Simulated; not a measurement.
# CaF₂: thermal expansion from first principles

Fluorite (CaF₂) in the cubic space group Fm3̄m, a = 5.318 Å. Computed with LDA phonons in the quasi-harmonic approximation.

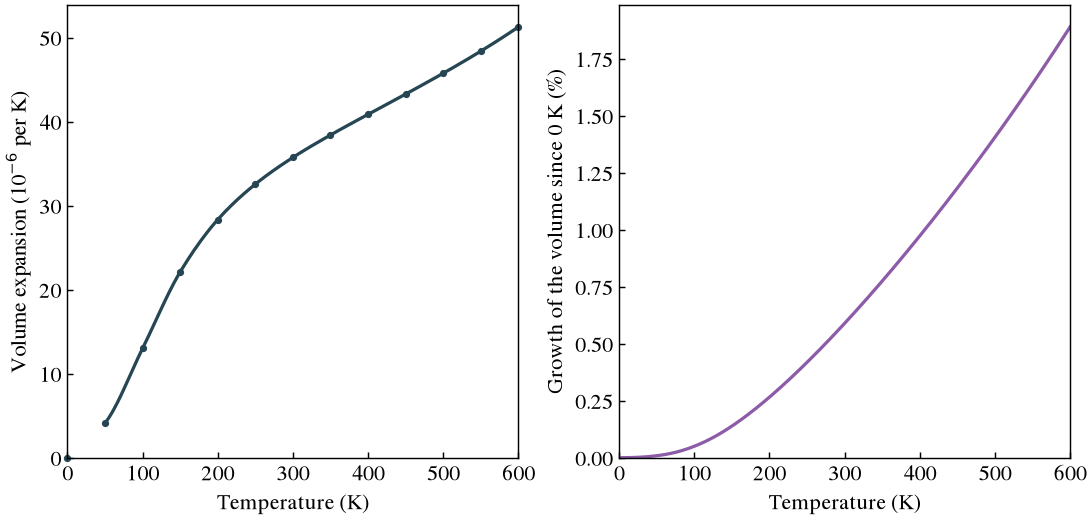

At 300 K the volume grows by 35.7 × 10⁻⁶ per kelvin, which is 11.9 × 10⁻⁶ for a length. From 0 to 600 K the volume grows by 1.89 % in all. The quasi-harmonic approximation behind this lets the phonons depend on the volume and on nothing else, which fails near melting.

Wall times in the study that this comes from, which may hold more runs than are used here (unnamed code, LDA, CaF2, 3 atoms), all on 4 threads of Arm Neoverse V1, shared host:

| run | k-mesh | cutoff | q-mesh | runs | wall time |
| --- | --- | --- | --- | --- | --- |
| SCF | 6×6×6 | 420 eV | – | 1 | 0.36 s |
| cell relaxation | 8×8×8 | 420 eV | – | 2 | 1.3 to 3.1 s each |
| cell relaxation | 8×8×8 | 320 eV | – | 1 | 4.3 s |
| DFPT phonons and thermal expansion | 8×8×8 | 320 eV | 4×4×4 | 1 | 5.9 min |
